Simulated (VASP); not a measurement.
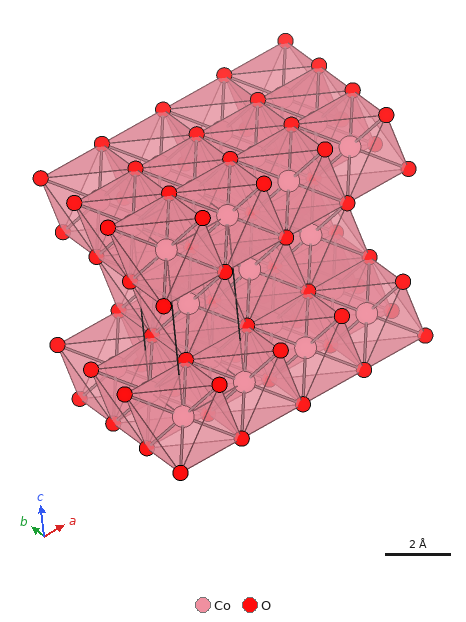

Fig. 1: The starting structure (polyhedral view of the reduced cell, repeated 3 × 2 × 1, seen slightly off an axis; polyhedra are completed across the faces of the cell).

Geometry relaxation of CoO (part 1 of 4)

CoO (R-3m, 4 atoms in the cell), computed with Kohn-Sham DFT of a periodic cell, PBE, DFT+U, VASP PAW PBE potentials, recommended, spin-polarised (VASP 6.6.1).

The structure derives from an entry of the Crystallography Open Database.

INCAR:
```
  PREC = Accurate
  ENCUT = 600
  EDIFF = 1E-7
  ISMEAR = 0
  SIGMA = 0.03
  LREAL = False
  LASPH = True
  NELM = 150
  ALGO = Normal
  ISIF = 3
  LWAVE = False
  LCHARG = False
  ISPIN = 2
  MAGMOM = 3 -3 0 0
  LORBIT = 11
  LMAXMIX = 4
  LDAU = True
  LDAUTYPE = 2
  LDAUL = 2 -1
  LDAUU = 3.3 0
  LDAUJ = 0 0
  LDAUPRINT = 1
  GGA = PE
  IBRION = 2
  NSW = 90
  EDIFFG = -0.005
  AMIX = 0.2
  BMIX = 1E-4
  AMIX_MAG = 0.8
  BMIX_MAG = 1E-4
```

KPOINTS:
```
regular mesh
0
Gamma
  10 10 10
```

POSCAR:
```
CoO                                     
1.0
   -2.1212175436     -2.1212175436      4.2657882892
   -4.2657882892     -2.1212175436      2.1212175436
   -2.1212175436     -4.2657882892      2.1212175436
  Co              O             
     2     2
Direct
     0.0000000000000000    0.0000000000000000    0.0000000000000000
     0.5000000000000000    0.5000000000000000    0.5000000000000000
     0.2500000000000000    0.2500000000000000    0.2500000000000000
     0.7500000000000000    0.7500000000000000    0.7500000000000000
```

Launched with:
```bash
cat potpaw_PBE.64/Co/POTCAR potpaw_PBE.64/O/POTCAR > POTCAR
mpirun -np 1 vasp_std > vasp.out
```

OSZICAR:
```
N       E                     dE             d eps       ncg     rms          rms(c)
DAV:   1     0.271530281698E+03    0.27153E+03   -0.16172E+04  8848   0.216E+03
DAV:   2     0.114194507899E+02   -0.26011E+03   -0.24535E+03  9035   0.413E+02
DAV:   3    -0.251760762863E+02   -0.36596E+02   -0.35099E+02 10554   0.175E+02
DAV:   4    -0.267288335841E+02   -0.15528E+01   -0.15248E+01 10411   0.373E+01
DAV:   5    -0.267840358411E+02   -0.55202E-01   -0.54806E-01 11687   0.648E+00    0.212E+01
DAV:   6    -0.223789805402E+02    0.44051E+01   -0.18411E+01 13565   0.693E+01    0.176E+01
DAV:   7    -0.225598613122E+02   -0.18088E+00   -0.40126E+00 12659   0.241E+01    0.142E+01
DAV:   8    -0.226195386983E+02   -0.59677E-01   -0.46702E-01 13864   0.176E+01    0.812E+00
DAV:   9    -0.226768591256E+02   -0.57320E-01   -0.65869E-01 15605   0.166E+01    0.234E+00
DAV:  10    -0.227312405524E+02   -0.54381E-01   -0.24114E-01 12357   0.815E+00    0.116E+00
DAV:  11    -0.227479893109E+02   -0.16749E-01   -0.21841E-02 11713   0.146E+00    0.113E+00
DAV:  12    -0.228037357276E+02   -0.55746E-01   -0.82404E-02 14791   0.384E+00    0.893E-01
DAV:  13    -0.228327784859E+02   -0.29043E-01   -0.16614E-02 12944   0.167E+00    0.647E-01
DAV:  14    -0.228557285735E+02   -0.22950E-01   -0.15034E-02 13584   0.167E+00    0.443E-01
DAV:  15    -0.228636236740E+02   -0.78951E-02   -0.10011E-02 13586   0.117E+00    0.188E-01
DAV:  16    -0.228659066122E+02   -0.22829E-02   -0.47362E-03 13258   0.102E+00    0.193E-01
DAV:  17    -0.228666129001E+02   -0.70629E-03   -0.15111E-03 14341   0.574E-01    0.854E-02
DAV:  18    -0.228669601722E+02   -0.34727E-03   -0.65860E-04 13817   0.333E-01    0.349E-02
DAV:  19    -0.228670334688E+02   -0.73297E-04   -0.38262E-04 15412   0.328E-01    0.345E-02
DAV:  20    -0.228670520558E+02   -0.18587E-04   -0.10746E-04 13876   0.182E-01    0.114E-02
DAV:  21    -0.228670551763E+02   -0.31205E-05   -0.20200E-05 11539   0.485E-02    0.111E-02
DAV:  22    -0.228670539617E+02    0.12145E-05   -0.39495E-06 11577   0.212E-02    0.379E-03
DAV:  23    -0.228670540750E+02   -0.11331E-06   -0.54210E-07  9446   0.975E-03    0.183E-03
DAV:  24    -0.228670541313E+02   -0.56271E-07   -0.11027E-07  5814   0.562E-03
   1 F= -.22867054E+02 E0= -.22865462E+02  d E =-.228671E+02  mag=     0.0000
       N       E                     dE             d eps       ncg     rms          rms(c)
DAV:   1    -0.231563224363E+02   -0.28927E+00   -0.85313E+00  9098   0.388E+01    0.381E+00
DAV:   2    -0.230092459127E+02    0.14708E+00   -0.32169E-01  9403   0.849E+00    0.266E+00
DAV:   3    -0.229232054355E+02    0.86040E-01   -0.24277E-01 11349   0.636E+00    0.140E+00
DAV:   4    -0.229118980816E+02    0.11307E-01   -0.15991E-02 12597   0.185E+00    0.844E-01
DAV:   5    -0.229063299567E+02    0.55681E-02   -0.43632E-03  9460   0.879E-01    0.196E-01
DAV:   6    -0.229063132103E+02    0.16746E-04   -0.10737E-03  9313   0.585E-01    0.932E-02
DAV:   7    -0.229063347888E+02   -0.21579E-04   -0.63456E-05 11300   0.119E-01    0.607E-02
DAV:   8    -0.229063543394E+02   -0.19551E-04   -0.39184E-05 11768   0.688E-02    0.376E-02
DAV:   9    -0.229063684502E+02   -0.14111E-04   -0.24031E-05 12101   0.625E-02    0.101E-02
DAV:  10    -0.229063690749E+02   -0.62472E-06   -0.29952E-06 10482   0.321E-02    0.393E-03
DAV:  11    -0.229063694324E+02   -0.35754E-06   -0.41506E-07  8790   0.837E-03    0.301E-03
DAV:  12    -0.229063697344E+02   -0.30194E-06   -0.48293E-07  8339   0.884E-03    0.301E-03
DAV:  13    -0.229063697701E+02   -0.35742E-07   -0.27302E-07  6630   0.592E-03
   2 F= -.22906370E+02 E0= -.22904958E+02  d E =-.393156E-01  mag=    -0.0000
       N       E                     dE             d eps       ncg     rms          rms(c)
DAV:   1    -0.229169425267E+02   -0.10573E-01   -0.32538E-01  9140   0.759E+00    0.740E-01
DAV:   2    -0.229113789971E+02    0.55635E-02   -0.11817E-02  9313   0.169E+00    0.523E-01
DAV:   3    -0.229081123451E+02    0.32667E-02   -0.88174E-03 11228   0.119E+00    0.280E-01
DAV:   4    -0.229076556093E+02    0.45674E-03   -0.70833E-04 12398   0.394E-01    0.170E-01
DAV:   5    -0.229074434697E+02    0.21214E-03   -0.16548E-04  9877   0.167E-01    0.405E-02
DAV:   6    -0.229074416453E+02    0.18244E-05   -0.43635E-05  9268   0.122E-01    0.189E-02
DAV:   7    -0.229074424864E+02   -0.84112E-06   -0.27880E-06 10778   0.243E-02    0.118E-02
DAV:   8    -0.229074431670E+02   -0.68061E-06   -0.18605E-06 11763   0.147E-02    0.724E-03
DAV:   9    -0.229074435855E+02   -0.41847E-06   -0.87619E-07 11804   0.120E-02    0.177E-03
DAV:  10    -0.229074436134E+02   -0.27968E-07   -0.10298E-07  5194   0.644E-03
   3 F= -.22907444E+02 E0= -.22906003E+02  d E =-.403895E-01  mag=     0.0000
       N       E                     dE             d eps       ncg     rms          rms(c)
DAV:   1    -0.229923800891E+02   -0.84937E-01   -0.53507E+00  8828   0.231E+01    0.220E+00
DAV:   2    -0.229715946059E+02    0.20785E-01   -0.10191E-01  9364   0.533E+00    0.170E+00
DAV:   3    -0.229482965893E+02    0.23298E-01   -0.13629E-02 10926   0.161E+00    0.109E+00
DAV:   4    -0.229338674565E+02    0.14429E-01   -0.14955E-02 11546   0.167E+00    0.406E-01
DAV:   5    -0.229330058677E+02    0.86159E-03   -0.31837E-03 10540   0.621E-01    0.117E-01
DAV:   6    -0.229329673113E+02    0.38556E-04   -0.52090E-04  9452   0.417E-01    0.680E-02
DAV:   7    -0.229329791255E+02   -0.11814E-04   -0.51216E-05 12780   0.979E-02    0.481E-02
DAV:   8    -0.229329865136E+02   -0.73881E-05   -0.60633E-06 12033   0.431E-02    0.243E-02
DAV:   9    -0.229329907107E+02   -0.41971E-05   -0.56324E-06 11065   0.383E-02    0.355E-03
DAV:  10    -0.229329908979E+02   -0.18723E-06   -0.74650E-07  9110   0.146E-02    0.246E-03
DAV:  11    -0.229329910665E+02   -0.16860E-06   -0.30064E-07  6854   0.515E-03    0.160E-03
DAV:  12    -0.229329911559E+02   -0.89441E-07   -0.82879E-08  4714   0.393E-03
   4 F= -.22932991E+02 E0= -.22931351E+02  d E =-.255475E-01  mag=    -0.0000
       N       E                     dE             d eps       ncg     rms          rms(c)
DAV:   1    -0.229589996137E+02   -0.26009E-01   -0.20879E+00  8822   0.144E+01    0.136E+00
DAV:   2    -0.229515862983E+02    0.74133E-02   -0.39903E-02  9400   0.330E+00    0.107E+00
DAV:   3    -0.229426987129E+02    0.88876E-02   -0.46306E-03 11562   0.979E-01    0.685E-01
DAV:   4    -0.229369505483E+02    0.57482E-02   -0.54424E-03 11596   0.102E+00    0.247E-01
DAV:   5    -0.229367185311E+02    0.23202E-03   -0.11036E-03 10378   0.378E-01    0.702E-02
DAV:   6    -0.229367048044E+02    0.13727E-04   -0.17697E-04  9632   0.237E-01    0.428E-02
DAV:   7    -0.229367088545E+02   -0.40502E-05   -0.19658E-05 12215   0.585E-02    0.295E-02
DAV:   8    -0.229367111667E+02   -0.23122E-05   -0.25249E-06 10852   0.298E-02    0.132E-02
DAV:   9    -0.229367122341E+02   -0.10673E-05   -0.17441E-06  9872   0.186E-02    0.223E-03
DAV:  10    -0.229367122654E+02   -0.31330E-07   -0.18468E-07  6149   0.834E-03
   5 F= -.22936712E+02 E0= -.22935098E+02  d E =-.292687E-01  mag=    -0.0000
       N       E                     dE             d eps       ncg     rms          rms(c)
DAV:   1    -0.229371194848E+02   -0.40725E-03   -0.32125E-02  8822   0.177E+00    0.167E-01
DAV:   2    -0.229370133128E+02    0.10617E-03   -0.60173E-04  9448   0.392E-01    0.132E-01
DAV:   3    -0.229368719866E+02    0.14133E-03   -0.73964E-05 11920   0.131E-01    0.825E-02
DAV:   4    -0.229367904185E+02    0.81568E-04   -0.73489E-05 11644   0.121E-01    0.292E-02
DAV:   5    -0.229367877824E+02    0.26361E-05   -0.15562E-05 11009   0.490E-02    0.815E-03
DAV:   6    -0.229367876290E+02    0.15331E-06   -0.20793E-06  9668   0.239E-02    0.519E-03
DAV:   7    -0.229367876628E+02   -0.33781E-07   -0.20407E-07  5578   0.567E-03
   6 F= -.22936788E+02 E0= -.22935159E+02  d E =-.293440E-01  mag=     0.0000
       N       E                     dE             d eps       ncg     rms          rms(c)
DAV:   1    -0.229368259504E+02   -0.38321E-04   -0.49167E-03  8822   0.693E-01    0.654E-02
DAV:   2    -0.229368094208E+02    0.16530E-04   -0.91291E-05  9438   0.153E-01    0.516E-02
DAV:   3    -0.229367875263E+02    0.21894E-04   -0.11711E-05 11854   0.515E-02    0.320E-02
DAV:   4    -0.229367753035E+02    0.12223E-04   -0.11188E-05 11676   0.469E-02    0.115E-02
DAV:   5    -0.229367748941E+02    0.40941E-06   -0.24879E-06 10890   0.193E-02    0.326E-03
DAV:   6    -0.229367748762E+02    0.17833E-07   -0.32955E-07  8172   0.983E-03
   7 F= -.22936775E+02 E0= -.22935142E+02  d E =-.293313E-01  mag=    -0.0000
```

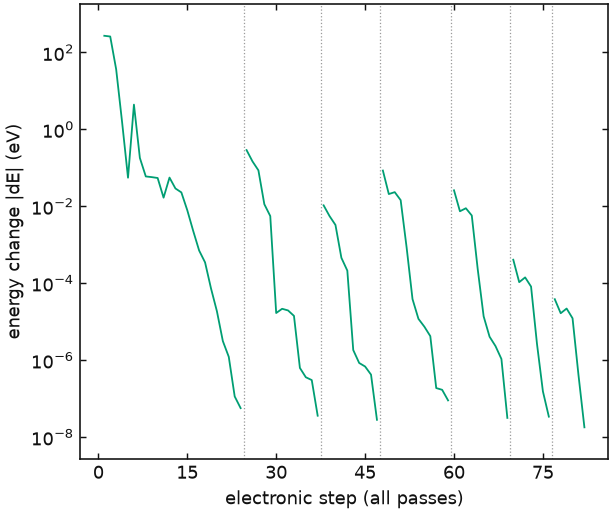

Fig. 2: Convergence of the self-consistent field: energy change |dE| against the electronic step. Each stretch between dotted lines is the SCF of one geometry step of a relaxation. The 7 ionic steps take 6 to 24 electronic steps each. The density is held fixed in the first few steps, and dE rises again when its update begins.

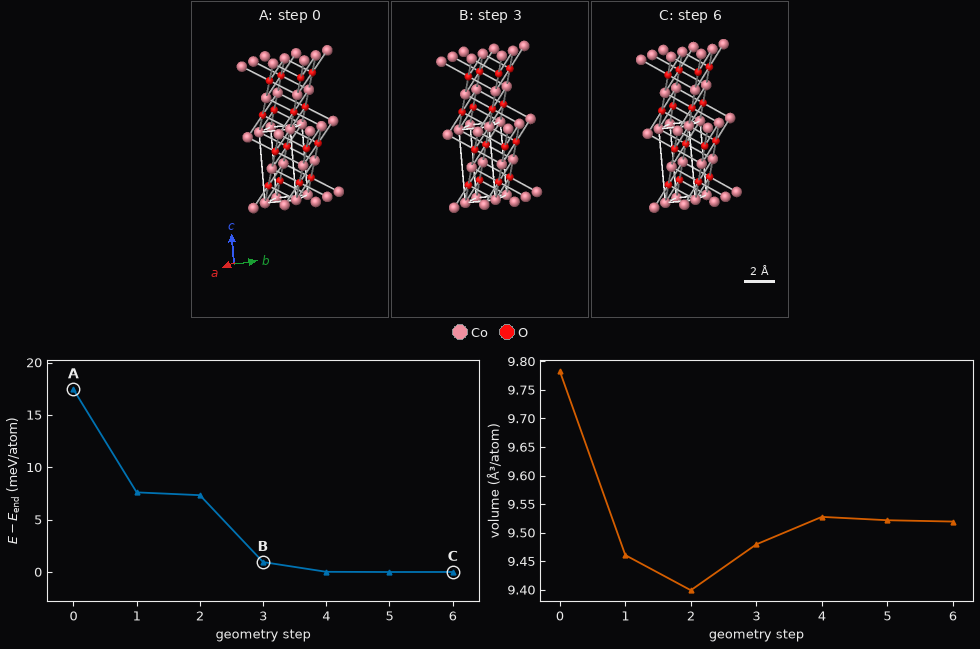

Fig. 3: Frames of the relaxation (ball-and-stick view of the reduced cell, repeated 2 × 2 × 2, seen slightly off an axis) above the curves, on which the letters mark them (steps are counted from 0).

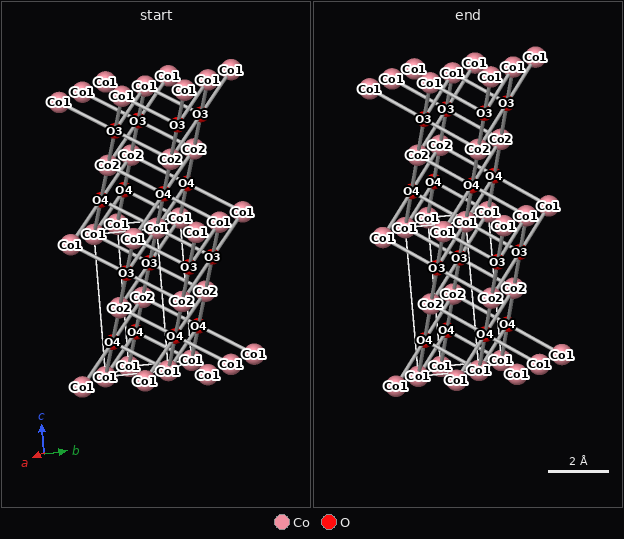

Fig. 4: Before (left) and after (right) the relaxation, at one scale (ball-and-stick view of the reduced cell, repeated 2 × 2 × 2, seen slightly off an axis). The atoms keep their places relative to the cell (all moves are under 0.005 Å). The volume changes by −2.7 %, with a = b 3.033 → 2.927 Å (−3.5 %), c 5.215 → 5.403 Å (+3.6 %), α 73.1° → 74.3°, β 73.1° → 74.3°. Distances before and after: Co1–O3 2.139 → 2.122 Å. Among the angles that change: O3–Co1–O3 90.3° → 87.2°, Co1–O4–Co2 89.7° → 92.8°, O3–Co1–O4 89.7° → 92.8°. The space group stays R-3m (No. 166). After 6 geometry steps the energy has fallen by 17.4 meV per atom. All forces vanish by symmetry, so only the cell relaxes. (Atoms are counted from 1 in the order of the input.)

Parts of OUTCAR:
```
PREC = Accurate
   ENCUT = 600
   EDIFF = 1E-7
   ISMEAR = 0
   LREAL = False
   LASPH = True
   NELM = 150
   ISIF = 3
   ISPIN = 2
   LORBIT = 11
   GGA = PE
   IBRION = 2
   NSW = 90
   EDIFFG = -0.005
   AMIX = 0.2
   AMIX_MAG = 0.8

 ion  position               nearest neighbor table
   1  0.000  0.000  0.000-   4 2.14   4 2.14   4 2.14   3 2.14   3 2.14   3 2.14   2 3.02   2 3.02
                             2 3.02   2 3.02   2 3.02   2 3.02
   2  0.500  0.500  0.500-   3 2.14   3 2.14   3 2.14   4 2.14   4 2.14   4 2.14   1 3.02   1 3.02
                             1 3.02   1 3.02   1 3.02   1 3.02
   3  0.250  0.250  0.250-   1 2.14   1 2.14   1 2.14   2 2.14   2 2.14   2 2.14
   4  0.750  0.750  0.750-   2 2.14   2 2.14   2 2.14   1 2.14   1 2.14   1 2.14

  LATTYP: Found a trigonal (rhomboedric) cell.
 ALAT       =     5.2149858545
 COS(alpha) =     0.8308879768

  Lattice vectors:

 A1 = (  -2.1212175436,  -2.1212175436,   4.2657882892)
 A2 = (  -4.2657882892,  -2.1212175436,   2.1212175436)
 A3 = (  -2.1212175436,  -4.2657882892,   2.1212175436)

Analysis of symmetry for initial positions (statically):
=====================================================================
 Subroutine PRICEL returns following result:

  LATTYP: Found a trigonal (rhomboedric) cell.
 ALAT       =     3.0163904268
 COS(alpha) =     0.4945180558

  Lattice vectors:

 A1 = (  -2.1328941446,   0.0116766010,   2.1328941446)
 A2 = (  -2.1328941446,  -2.1328941446,  -0.0116766010)
 A3 = (   0.0116766010,  -2.1328941446,   2.1328941446)

   2 primitive cells build up your supercell.

 Routine SETGRP: Setting up the symmetry group for a
 trigonal (rhombohedral) supercell.

 Subroutine GETGRP returns: Found 12 space group operations
 (whereof 12 operations were pure point group operations)
 out of a pool of 12 trial point group operations.

The static configuration has the point symmetry D_3d.

Analysis of symmetry for dynamics (positions and initial velocities):
=====================================================================
 Subroutine PRICEL returns following result:

  LATTYP: Found a trigonal (rhomboedric) cell.
 ALAT       =     3.0163904268
 COS(alpha) =     0.4945180558

  Lattice vectors:

 A1 = (  -2.1328941446,   0.0116766010,   2.1328941446)
 A2 = (  -2.1328941446,  -2.1328941446,  -0.0116766010)
 A3 = (   0.0116766010,  -2.1328941446,   2.1328941446)

   2 primitive cells build up your supercell.

 Routine SETGRP: Setting up the symmetry group for a
 trigonal (rhombohedral) supercell.

 Subroutine GETGRP returns: Found 12 space group operations
 (whereof 12 operations were pure point group operations)
 out of a pool of 12 trial point group operations.

The dynamic configuration has the point symmetry D_3d.

Analysis of structural, dynamic, and magnetic symmetry:
=====================================================================
 Subroutine PRICEL returns following result:

  LATTYP: Found a trigonal (rhomboedric) cell.
 ALAT       =     3.0163904268
 COS(alpha) =     0.4945180558

  Lattice vectors:

 A1 = (  -2.1328941446,   0.0116766010,   2.1328941446)
 A2 = (  -2.1328941446,  -2.1328941446,  -0.0116766010)
 A3 = (   0.0116766010,  -2.1328941446,   2.1328941446)

   2 primitive cells build up your supercell.

 Routine SETGRP: Setting up the symmetry group for a
 trigonal (rhombohedral) supercell.

 Subroutine GETGRP returns: Found 12 space group operations
 (whereof 12 operations were pure point group operations)
 out of a pool of 12 trial point group operations.

The overall configuration has the point symmetry D_3d.

 Subroutine INISYM returns: Found 12 space group operations
 (whereof 12 operations are pure point group operations),
 and found     2 'primitive' translations

----------------------------------------------------------------------------------------

                                     Primitive cell

  volume of cell :      19.5654

  direct lattice vectors                    reciprocal lattice vectors
    -2.132894145  0.011676601  2.132894145    -0.233786827  0.232506953  0.233786827
    -2.132894145 -2.132894145 -0.011676601    -0.233786827 -0.233786827 -0.232506953
     0.011676601 -2.132894145  2.132894145     0.232506953 -0.233786827  0.233786827

  length of vectors
     3.016390427  3.016390427  3.016390427     0.404193078  0.404193078  0.404193078

  position of ions in fractional coordinates (direct lattice)
     0.000000000  0.000000000  0.000000000
     0.500000000  0.500000000  0.500000000

  ion indices of the primitive-cell ions
   primitive index   ion index
                 1           1
                 2           3

----------------------------------------------------------------------------------------

 KPOINTS: regular mesh

Automatic generation of k-mesh.
 Grid dimensions read from file:
 generate k-points for:   10   10   10

 Generating k-lattice:

  Cartesian coordinates                     Fractional coordinates (reciprocal lattice)
     0.011625348  0.011625348  0.035004030     0.100000000  0.000000000  0.000000000
    -0.035004030  0.011625348 -0.011625348    -0.000000000  0.100000000 -0.000000000
     0.011625348 -0.035004030 -0.011625348    -0.000000000 -0.000000000  0.100000000

  Length of vectors
     0.038672724  0.038672724  0.038672724

  Shift w.r.t. Gamma in fractional coordinates (k-lattice)
     0.000000000  0.000000000  0.000000000

 Subroutine IBZKPT returns following result:
 ===========================================

 Found    116 irreducible k-points:
```

Run time: the PBE+U cell relaxation behind this (4 atoms in its input) took 33 min on one MPI rank of Intel Xeon Platinum 8375C (Ice Lake). The host was shared with other jobs.
